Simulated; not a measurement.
# NaNiO₂: which moments are parallel?

NaNiO₂ (space group R3̄m, No. 166). Collinear spins, LDA+U. Red arrows stand for moments up, blue ones for moments down; the arrows' direction in space is only a way to draw them. Other atoms are drawn small. Thin lines mark a cell that repeats in the calculation.

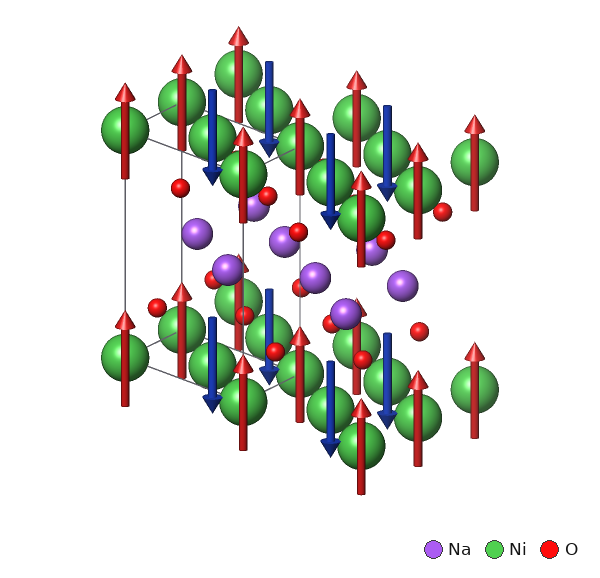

The Ni atoms carry 0.98 μB each, as the program attributes them to the atoms. Counted once each, as many moments point up as down, so the order is antiferromagnetic; the picture shows some atoms more than once. Seen from any one Ni atom, of the 6 Ni at 2.95 Å, 2 are parallel and 4 antiparallel; of the 6 Ni at 5.10 Å, 2 are parallel and 4 antiparallel; of the 6 Ni at 5.45 Å, 4 are parallel and 2 antiparallel. One run doesn't tell whether another order has a lower energy.

Cost of the run (SCF, LDA+U, spin-polarised, NaNiO2, 8 atoms, k-mesh 10×10×5, cutoff 420 eV): 27 s of wall time on 2 threads of Arm Neoverse V2, shared host.
